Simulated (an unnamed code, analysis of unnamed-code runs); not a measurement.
**N_C (0) in a 54-atom cell of SiC (F-43m)**

One charge state (0) of a substitutional impurity in SiC (F-43m), run in a cell of 54 host atoms with 1 C taken out and 1 N put in.

Program: the unnamed code. Level of theory: plane-wave PAW DFT, PBE; relaxation and single points of a defect supercell. Results are calculated unless marked as measured.

## (1) The structure

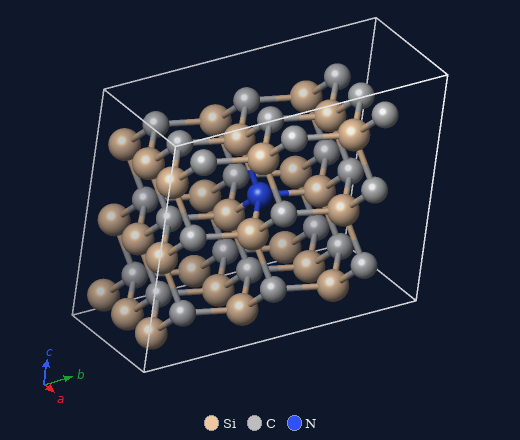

Start, viewed slightly off an axis; silicon light orange, carbon light grey, nitrogen blue.

The cell holds 54 atoms: 27 Si, 26 C and 1 N. Its edges and angles: a = 9.290 Å, b = 9.290 Å, c = 9.290 Å, α = 60.0°, β = 60.0°, γ = 60.0°. It derives from SiC (space group F-43m). Nearest the centre at fractional (0.417, 0.417, 0.417): N28 at 0.00 Å, Si27 at 1.90 Å, Si29 at 1.90 Å, Si33 at 1.90 Å, Si45 at 1.90 Å, C16 at 3.10 Å, C24 at 3.10 Å, C12 at 3.10 Å.

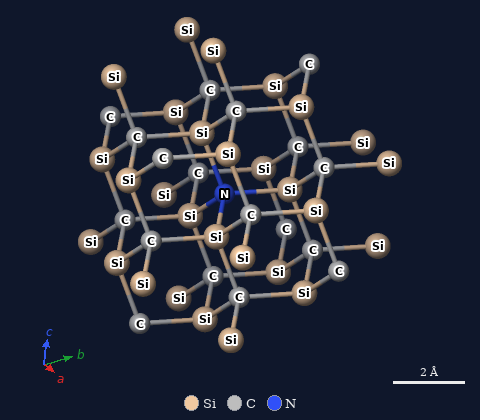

The atoms within 5 Å of the centre.

As a file:

```xyz
54
Lattice="0.0000 6.5691 6.5691 6.5691 0.0000 6.5691 6.5691 6.5691 0.0000" Properties=species:S:1:pos:R:3 pbc="T T T"
Si    0.0000    0.0000    0.0000
C     1.0948    1.0948    1.0948
Si    2.1897    2.1897    0.0000
C     3.2845    3.2845    1.0948
Si    4.3794    4.3794    0.0000
C     5.4742    5.4742    1.0948
Si    2.1897    0.0000    2.1897
C     3.2845    1.0948    3.2845
Si    4.3794    2.1897    2.1897
C     5.4742    3.2845    3.2845
Si    6.5691    4.3794    2.1897
C     7.6639    5.4742    3.2845
Si    4.3794    0.0000    4.3794
C     5.4742    1.0948    5.4742
Si    6.5691    2.1897    4.3794
C     7.6639    3.2845    5.4742
Si    8.7588    4.3794    4.3794
C     9.8536    5.4742    5.4742
Si    0.0000    2.1897    2.1897
C     1.0948    3.2845    3.2845
Si    2.1897    4.3794    2.1897
C     3.2845    5.4742    3.2845
Si    4.3794    6.5691    2.1897
C     5.4742    7.6639    3.2845
Si    2.1897    2.1897    4.3794
C     3.2845    3.2845    5.4742
Si    4.3794    4.3794    4.3794
N     5.4742    5.4742    5.4742
Si    6.5691    6.5691    4.3794
C     7.6639    7.6639    5.4742
Si    4.3794    2.1897    6.5691
C     5.4742    3.2845    7.6639
Si    6.5691    4.3794    6.5691
C     7.6639    5.4742    7.6639
Si    8.7588    6.5691    6.5691
C     9.8536    7.6639    7.6639
Si    0.0000    4.3794    4.3794
C     1.0948    5.4742    5.4742
Si    2.1897    6.5691    4.3794
C     3.2845    7.6639    5.4742
Si    4.3794    8.7588    4.3794
C     5.4742    9.8536    5.4742
Si    2.1897    4.3794    6.5691
C     3.2845    5.4742    7.6639
Si    4.3794    6.5691    6.5691
C     5.4742    7.6639    7.6639
Si    6.5691    8.7588    6.5691
C     7.6639    9.8536    7.6639
Si    4.3794    4.3794    8.7588
C     5.4742    5.4742    9.8536
Si    6.5691    6.5691    8.7588
C     7.6639    7.6639    9.8536
Si    8.7588    8.7588    8.7588
C     9.8536    9.8536    9.8536
```

Known beforehand: the electronic dielectric constant, 7.06, and the static one, 10.43, computed on the host (DFPT, PBEsol, on the r2SCAN cell), and a cell off the functional's own equilibrium shifts the ionic part.

The cell's shortest repeat is 9.3 Å.

The run is spin-polarised, with the moment locked to 1 μB.

## (2) Geometry, PBE

Each atom starts 0.05 Å or so off its site in a random direction: a symmetric start keeps its symmetry, and would miss off-centre moves and Jahn–Teller distortions. Forces are taken at the zone centre alone. The electron count is odd, so at least one spin is unpaired; this run locks the moment at 1 μB.

Contents of q0_M1.relax_smeared/input.yaml:

```yaml
crystal:
  lattice:
    - [0.0, 2.18969493, 2.18969493]
    - [2.18969493, 0.0, 2.18969493]
    - [2.18969493, 2.18969493, 0.0]
  atoms:
    - { symbol: Si, position: [0.0, 0.0, 0.0] }
    - { symbol: C, position: [0.25, 0.25, 0.25] }
  supercell: [3, 3, 3]
  defects: [{ substitution: { at: 27, symbol: "N" } }]
basis:
  ecutwfc: 420
  xc_grid: 2
hamiltonian:
  xc: pbe
  pseudopotentials: { kind: paw, paw: { folder: soft_1 } }
kpoints:
  mp_grid: { grid: [1, 1, 1] }
magnetization:
  spin_polarized: true
  initial_magnetization: 1
  spin_locking: { lock_magnetization: hard }
scf:
  occupations: { method: fermi_dirac, width: 0.01 }
  max_iter: 80
output:
  forces: true
  charged_corrections: { epsilon: 7.06, static_epsilon: 10.43 }
relax:
  f_tol: 0.01
  max_steps: 80
  random_displacement: { amplitude: 0.05, seed: 9415 }
checkpoint:
  write: "../q0_M1.relax_smeared.run"
  compress: false
  write_wavefunctions: true
  write_every: 100000
```

Run with:

```bash
$ dft run input.yaml --threads 4 --pin off --max-ram 7536MiB --backend cpu --events-out ev --progress --plain --runs-dir out
```

Numbers of over 12 decimals in the logs are rounded to 6 here.

The program printed:

```text
[... repeated set-up lines and file paths are left out, and long positions are rounded to six places ...]
Engine: dft, aarch64-unknown-linux-gnu
Pseudopotentials: kind: paw
Pseudopotential: Si, paw, valence charge 4, recommended cutoff 420 eV (normal), soft_1/Si.paw
Pseudopotential: C, paw, valence charge 4, recommended cutoff 420 eV (normal), soft_1/C.paw
Pseudopotential: N, paw, valence charge 5, recommended cutoff 420 eV (normal), soft_1/N.paw
Functional definition: PBE
  parameter kappa = 0.804
  parameter beta = 0.066725
  exchange = pbe_x(kappa = kappa, mu = beta*pi^2/3)
  correlation = pbe_c(beta = beta)
Crystal: 54 atoms, lattice volume = 566.950 Å³
Basis set: ecut = 420 eV, 11017 PW (Γ), exchange–correlation on 128×128×128 points (8 copies of the dense FFT grid, shifted against one another)
Bands: 163, of which v1, the nominal top of the filled ones, is band 109 counted from 1 (108 counted from 0)
Symmetry: 1 space group operations
k-points: 1
Non-local potential: Si, projectors of the file, l = 0: 2, l = 1: 2, l = 2: 1
Non-local potential: C, projectors of the file, l = 0: 2, l = 1: 2, l = 2: 1
Non-local potential: N, projectors of the file, l = 0: 2, l = 1: 2, l = 2: 1
PAW form: soft (Blöchl's): semilocal exchange-correlation on the pseudo side does not see the compensation charge
PAW one-centre angular grid: Si, 110 points (default); XC on 64 Gauss nodes
PAW one-centre angular grid: C, 110 points (default); XC on 64 Gauss nodes
PAW one-centre angular grid: N, 110 points (default); XC on 64 Gauss nodes
Initial density: superposition of atomic densities (chi_scale 0.1, normalization cell, long waves kept (reshape's long-wave potential 0.26 eV rms))
Starting moments: Σ|m| = 1 μB on 54 of 54 sites
Initial wavefunctions: pseudopotential atomic-orbital guess
Functional: x = pbe(κ = 0.804, μ = 0.219515), c = pbe(β = 0.066725)
SCF iter   1: F=—  HF=-24127.942795 eV  |F-HF|=—  |Δ(HF+E_count)|=         —  Δρ=7.84e-2 (↑7.70e-2 ↓7.84e-2)  dr2=1.80e2  dr2_m=1.01e-2  M=1.000 μB ∫|m|=1.000 μB  β_m=0.30  ethr=3.10e-3  ⟨swp⟩=6.0  Hψ=1410  notcnv=0  defer=60
preconditioner: auto → Resta (q_TF=auto, 2.325 Å⁻¹)  ε∞=4.3  [insulator: Δε(μ)=0.029 eV  Ē_g=12.580 eV  σ=0.010 eV  W_gap=0.62  n_scr=112 (ndim 8)  ℏωp=23.0 eV  f_vac=0.000  D(μ)=30.74/eV (n_scr^D=282)  ε∞_Penn≈4.3]
spin=Collinear: Resta preconditioning applied to the charge; magnetization (m = ρ↑ − ρ↓) channel mixes plain (no charge-response kernel on spin).
SCF iter   2: F=—  HF=-24088.123086 eV  |F-HF|=—  |Δ(HF+E_count)|=    3.98e1  Δρ=4.42e-2 (↑4.31e-2 ↓4.42e-2)  dr2=5.64e1  dr2_m=7.91e-3  M=1.000 μB ∫|m|=1.006 μB  β_m=0.48  ethr=3.10e-3  ⟨swp⟩=3.0  Hψ=618  notcnv=0  defer=94
SCF iter   3: F=—  HF=-24071.670785 eV  |F-HF|=—  |Δ(HF+E_count)|=    1.65e1  Δρ=1.24e-2 (↑1.23e-2 ↓1.24e-2)  dr2=2.31e0  dr2_m=8.37e-3  M=1.000 μB ∫|m|=1.132 μB  β_m=0.71  ethr=3.10e-3  ⟨swp⟩=4.5  Hψ=570  notcnv=0  defer=90
SCF iter   4: F=—  HF=-24071.510641 eV  |F-HF|=—  |Δ(HF+E_count)|=   1.60e-1  Δρ=2.36e-3 (↑2.36e-3 ↓2.23e-3)  dr2=1.16e-1  dr2_m=6.01e-4  M=1.000 μB ∫|m|=1.188 μB  β_m=0.71  ethr=1.07e-3  ⟨swp⟩=3.5  Hψ=609  notcnv=0  defer=94
SCF iter   5: F=—  HF=-24071.523419 eV  |F-HF|=—  |Δ(HF+E_count)|=   1.28e-2  Δρ=6.90e-4 (↑6.90e-4 ↓6.58e-4)  dr2=8.27e-3  dr2_m=1.59e-4  M=1.000 μB ∫|m|=1.203 μB  β_m=0.86  ethr=5.32e-5  ⟨swp⟩=4.0  Hψ=447  notcnv=0  defer=94
SCF iter   6: F=—  HF=-24071.529845 eV  |F-HF|=—  |Δ(HF+E_count)|=   6.43e-3  Δρ=2.34e-4 (↑2.34e-4 ↓2.09e-4)  dr2=1.09e-3  dr2_m=1.24e-5  M=1.000 μB ∫|m|=1.206 μB  β_m=0.84  ethr=3.81e-6  ⟨swp⟩=2.5  Hψ=467  notcnv=0  defer=94
SCF iter   7: F=—  HF=-24071.530519 eV  |F-HF|=—  |Δ(HF+E_count)|=   6.74e-4  Δρ=6.69e-5 (↑6.69e-5 ↓6.48e-5)  dr2=9.17e-5  dr2_m=9.03e-7  M=1.000 μB ∫|m|=1.207 μB  β_m=0.84  ethr=5.01e-7  ⟨swp⟩=2.0  Hψ=544  notcnv=0  defer=94
SCF iter   8: F=—  HF=-24071.530527 eV  |F-HF|=—  |Δ(HF+E_count)|=   8.47e-6  Δρ=2.99e-5 (↑2.99e-5 ↓2.38e-5)  dr2=1.54e-5  dr2_m=2.36e-7  M=1.000 μB ∫|m|=1.207 μB  β_m=0.77  ethr=4.23e-8  ⟨swp⟩=2.0  Hψ=449  notcnv=0  defer=94
SCF iter   9: F=—  HF=-24071.530527 eV  |F-HF|=—  |Δ(HF+E_count)|=   5.68e-7  Δρ=7.42e-6 (↑7.42e-6 ↓6.48e-6)  dr2=1.02e-6  dr2_m=5.13e-8  M=1.000 μB ∫|m|=1.207 μB  β_m=0.81  ethr=1.15e-9  ⟨swp⟩=3.0  Hψ=1147  notcnv=0
SCF iter  10: F=—  HF=-24071.530527 eV  |F-HF|=—  |Δ(HF+E_count)|=   3.80e-7  Δρ=2.65e-6 (↑2.65e-6 ↓1.66e-6)  dr2=1.20e-7  dr2_m=6.80e-9  M=1.000 μB ∫|m|=1.207 μB  β_m=0.91  ethr=4.69e-10  ⟨swp⟩=3.5  Hψ=770  notcnv=0
SCF iter  11: F=-24071.530527 eV  HF=-24071.530527 eV  |F-HF|=1.09e-8  |Δ(HF+E_count)|=   5.34e-8  Δρ=8.96e-7 (↑8.96e-7 ↓7.91e-7)  dr2=2.02e-8  dr2_m=2.67e-10  M=1.000 μB ∫|m|=1.206 μB  ethr=5.54e-11  ⟨swp⟩=3.0  Hψ=677  notcnv=0
SCF 1 converged in 11 iterations: F = -24071.530527 eV  dr2 = 2.02e-8
  greatest PAW one-centre occupation: 0.819 electrons in one spin orbital (limit 2), on the N atom at site 27 (counted from 0), in its partial waves of l = 0
relax step   1: F+E_penalty+E_count = -24071.53052718 eV  Δ(F+E_penalty+E_count) = +0.000e0 eV  max|allowed force component| = 2.041e0 eV/Å  Δτ_max = 0.0000 Å  (11 SCF iters, dr2 threshold 2.50e-6 eV, accepted)
[... the SCF cycles and remarks between the steps are left out from here to the last step ...]
relax step   2: F+E_penalty+E_count = -24072.79891776 eV  Δ(F+E_penalty+E_count) = -1.268e0 eV  max|allowed force component| = 1.150e0 eV/Å  Δτ_max = 0.0571 Å  (6 SCF iters, dr2 threshold 1.00e-4 eV, accepted)
relax step   3: F+E_penalty+E_count = -24073.32389502 eV  Δ(F+E_penalty+E_count) = -5.250e-1 eV  max|allowed force component| = 7.339e-2 eV/Å  Δτ_max = 0.0451 Å  (6 SCF iters, dr2 threshold 8.27e-5 eV, accepted)
relax step   4: F+E_penalty+E_count = -24073.32657522 eV  Δ(F+E_penalty+E_count) = -2.680e-3 eV  max|allowed force component| = 9.811e-3 eV/Å  Δτ_max = 0.0053 Å  (7 SCF iters, dr2 threshold 3.37e-7 eV, accepted)
iter 1 solved again at ethr=4.85e-12 eV; its pass at ethr=3.10e-3 eV (dr2=1.05e-8 eV) is discarded
SCF iter   1: F=—  HF=-24073.326575 eV  |F-HF|=—  |Δ(HF+E_count)|=         —  Δρ=6.85e-7 (↑6.42e-7 ↓6.85e-7)  dr2=1.05e-8  dr2_m=6.52e-11  M=1.000 μB ∫|m|=1.223 μB  β_m=0.30  ethr=4.85e-12  ⟨swp⟩=1.0  Hψ=910  notcnv=0  defer=94
SCF iter   2: F=-24073.326575 eV  HF=-24073.326575 eV  |F-HF|=3.64e-12  |Δ(HF+E_count)|=  4.80e-10  Δρ=4.46e-7 (↑4.00e-7 ↓4.46e-7)  dr2=4.02e-9  dr2_m=3.97e-11  M=1.000 μB ∫|m|=1.223 μB  ethr=4.85e-12  ⟨swp⟩=3.0  Hψ=581  notcnv=0
SCF 5 converged in 2 iterations: F = -24073.326575 eV  dr2 = 4.02e-9
relax step   5: F+E_penalty+E_count = -24073.32657523 eV  Δ(F+E_penalty+E_count) = -3.027e-9 eV  max|allowed force component| = 9.817e-3 eV/Å  Δτ_max = 0.0000 Å  (2 SCF iters, accepted)
NSCF: frozen V_eff on 1 k-points
the band table was solved once a step of the walk had ended and its energy, with any forces and stress, was formed, with the checks that follow a solve (1701 applications of the Hamiltonian). They found nothing against the state; [...]
SCF converged after 2 iterations
Magnetization: 1.0000 μB (109.0000 up, 108.0000 down)
Absolute magnetization: 1.2268 μB (∫|ρ↑−ρ↓|, with the PAW one-centre terms)
Spin contamination: 0.0018 ħ² per cell (⟨S²⟩ above its minimum at these occupations)
Per-site moments (μB) at R_I (Å): [(0.00429729, 0.780555), (0.00126568, 0.781008), (0.00634666, 0.781056), [... 51 left out ...]
Free energy (F): -24073.326575 eV
Harris-Foulkes:  -24073.326575 eV  (|F-HF|=3.64e-12)
Internal energy: -24073.326575 eV  (E = F + TS)
E sigma→0 (E₀):  -24073.326575 eV
Fermi energy:    11.535060 (↑ 11.652851, ↓ 10.539289) eV
--- Per-component energies (eV) ---
  E_band       = 773.570419
  E_kinetic    = 3666.823336
  E_local      = -2752.253682  (includes V_loc(G=0)·N_el)
  E_nonlocal   = 1210.892425
  E_hartree    = 930.165113
  E_xc         = -2857.211166
  E_vxc        = -2942.150482  (∫ρ·V_xc dr)
  E_paw        = -16545.688219  (= ΣΔE_a)
  E_vpaw       = -270.073584  (= ΣTr[D̂ρ^β])
  E_aug_tail   = 0.002265  (compensation charges beyond the density's cutoff)
  E_ewald      = -7726.056647
  E_smearing   = -0.000000  (= −TS)
  E_closure    = 0.000000  (closes the sum)
  Σ components = -24073.326575   (vs F -24073.326575, Δ=0.00e0)
--- Forces (eV/Å), atoms counted from 1 ---
  atom   1  Si    -0.00571982     0.00142349     0.00752714
  atom   2  C     -0.00005995    -0.00139861    -0.00131646
  [... 9 atoms left out ...]
  atom  12  C     -0.00182242     0.00148943     0.00156243
  [... 3 atoms left out ...]
  atom  16  C     -0.00177843    -0.00011360     0.00109293
  [... 7 atoms left out ...]
  atom  24  C     -0.00008801    -0.00218626     0.00216549
  [... 2 atoms left out ...]
  atom  27  Si    -0.00434257     0.00247591     0.00035692
  atom  28  N      0.00091817     0.00053210     0.00098940
  atom  29  Si     0.00160659    -0.00251180     0.00280263
  atom  30  C     -0.00131045    -0.00132336     0.00218516
  [... 1 atom left out ...]
  atom  32  C     -0.00011677     0.00055490    -0.00350238
  atom  33  Si     0.00419692    -0.00249998     0.00189209
  [... 11 atoms left out ...]
  atom  45  Si    -0.00407121    -0.00288177     0.00059393
  [... 9 atoms left out ...]
  max |Σ_I F_I| component: 6.25e-6 eV/Å
--- Band table (eV) ---
  k-point 0 ↑: bands = ["-6.7885", "-5.5641", "-3.8985", "-3.8978", [... 155 left out ...] "16.9388", "17.8527", "17.8529", "17.8546"]
  k-point 0 ↓: bands = ["-6.7170", "-5.5361", "-3.8722", "-3.8715", [... 155 left out ...] "16.9706", "17.9473", "17.9475", "17.9489"]
--- Relaxed structure (5 steps of the walk, 5 accepted, 0 SCFs on fresh bases) ---
  F+E_penalty+E_count = -24073.32657523 eV   max|allowed force component| = 9.817e-3 eV/Å
  atoms:
    - { symbol: Si, position: [-0.000398, -0.001438, -0.000218] }
    - { symbol: C, position: [0.083370, 0.082289, 0.083449] }
    [... 9 atoms left out ...]
    - { symbol: C, position: [0.084823, 0.415835, 0.749346] }
    [... 3 atoms left out ...]
    - { symbol: C, position: [0.084835, 0.748182, 0.416990] }
    [... 7 atoms left out ...]
    - { symbol: C, position: [0.416934, 0.083727, 0.749326] }
    [... 2 atoms left out ...]
    - { symbol: Si, position: [0.331902, 0.330921, 0.332056] }
    - { symbol: N, position: [0.416966, 0.415889, 0.417057] }
    - { symbol: Si, position: [0.331966, 0.330849, 0.672133] }
    - { symbol: C, position: [0.416915, 0.415828, 0.749356] }
    [... 1 atom left out ...]
    - { symbol: C, position: [0.416950, 0.748197, 0.084866] }
    - { symbol: Si, position: [0.332001, 0.670884, 0.332021] }
    [... 11 atoms left out ...]
    - { symbol: Si, position: [0.672025, 0.330904, 0.332062] }
    [... 9 atoms left out ...]
```

Run time: 26 s. Hardware: 4 threads of Arm Neoverse V1, shared host; peak memory 0.89 GiB; 97 s of CPU time.

Relaxation path:

```csv
step,energy less that of the first step (eV),largest force component (eV/Å)
1,0.0000,2.0412
2,-1.2684,1.1505
3,-1.7934,0.0734
4,-1.7960,0.0098
5,-1.7960,0.0098
```

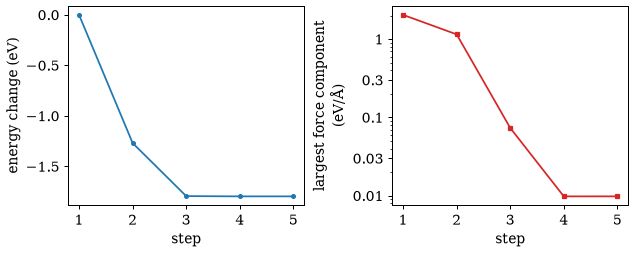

Energy and largest force along the relaxation.

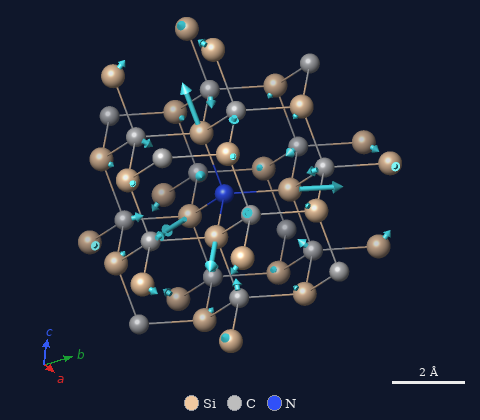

Displacements in the relaxation from the typed sites near the centre, exaggerated, the mean shift taken out; the longest in the cell stands for 0.04 Å.

The atoms that moved most (Å, from the sites as typed, ahead of the random displacement, the mean shift of all atoms taken out):

```csv
atom,dx,dy,dz,length
Si29,0.022,0.022,-0.022,0.039
Si27,-0.022,-0.022,-0.022,0.038
Si45,-0.022,0.022,0.022,0.038
Si33,0.022,-0.022,0.022,0.038
Si37,-0.009,0.009,0.009,0.015
Si5,0.009,0.009,-0.009,0.015
Si1,-0.008,-0.009,-0.009,0.015
Si13,0.009,-0.009,0.009,0.015
```

The largest force component ends at 0.0098 eV/Å, within the tolerance of 0.01 eV/Å. The energy fell by 1.80 eV, counted from the randomly displaced start.

Neighbours of N28 at the end:

```csv
atom,distance (Å)
Si33,1.934
Si27,1.935
Si45,1.935
Si29,1.935
C22,3.086
C40,3.086
C16,3.086
C26,3.086
C34,3.086
C12,3.086
C24,3.086
C44,3.086
C46,3.086
C10,3.086
C30,3.087
C32,3.087
```

[end of part 1 of 2]

[Logs are printed without paths, hosts, clocks, repeated set-up lines and the standing remarks that a program may print on its own settings, such as how far it seeks lower states.]

[Hosts, paths, dates, database ids (printed as entryN), source tags and the programs' standing remarks are cut or masked in the printed files.]

[A defect's name tells the site on which it was built; relaxed atoms can leave that site.]

[For some hosts the program warned that the k-mesh of the response run may be too coarse for force constants and the static dielectric constant; such warnings are not shown here.]
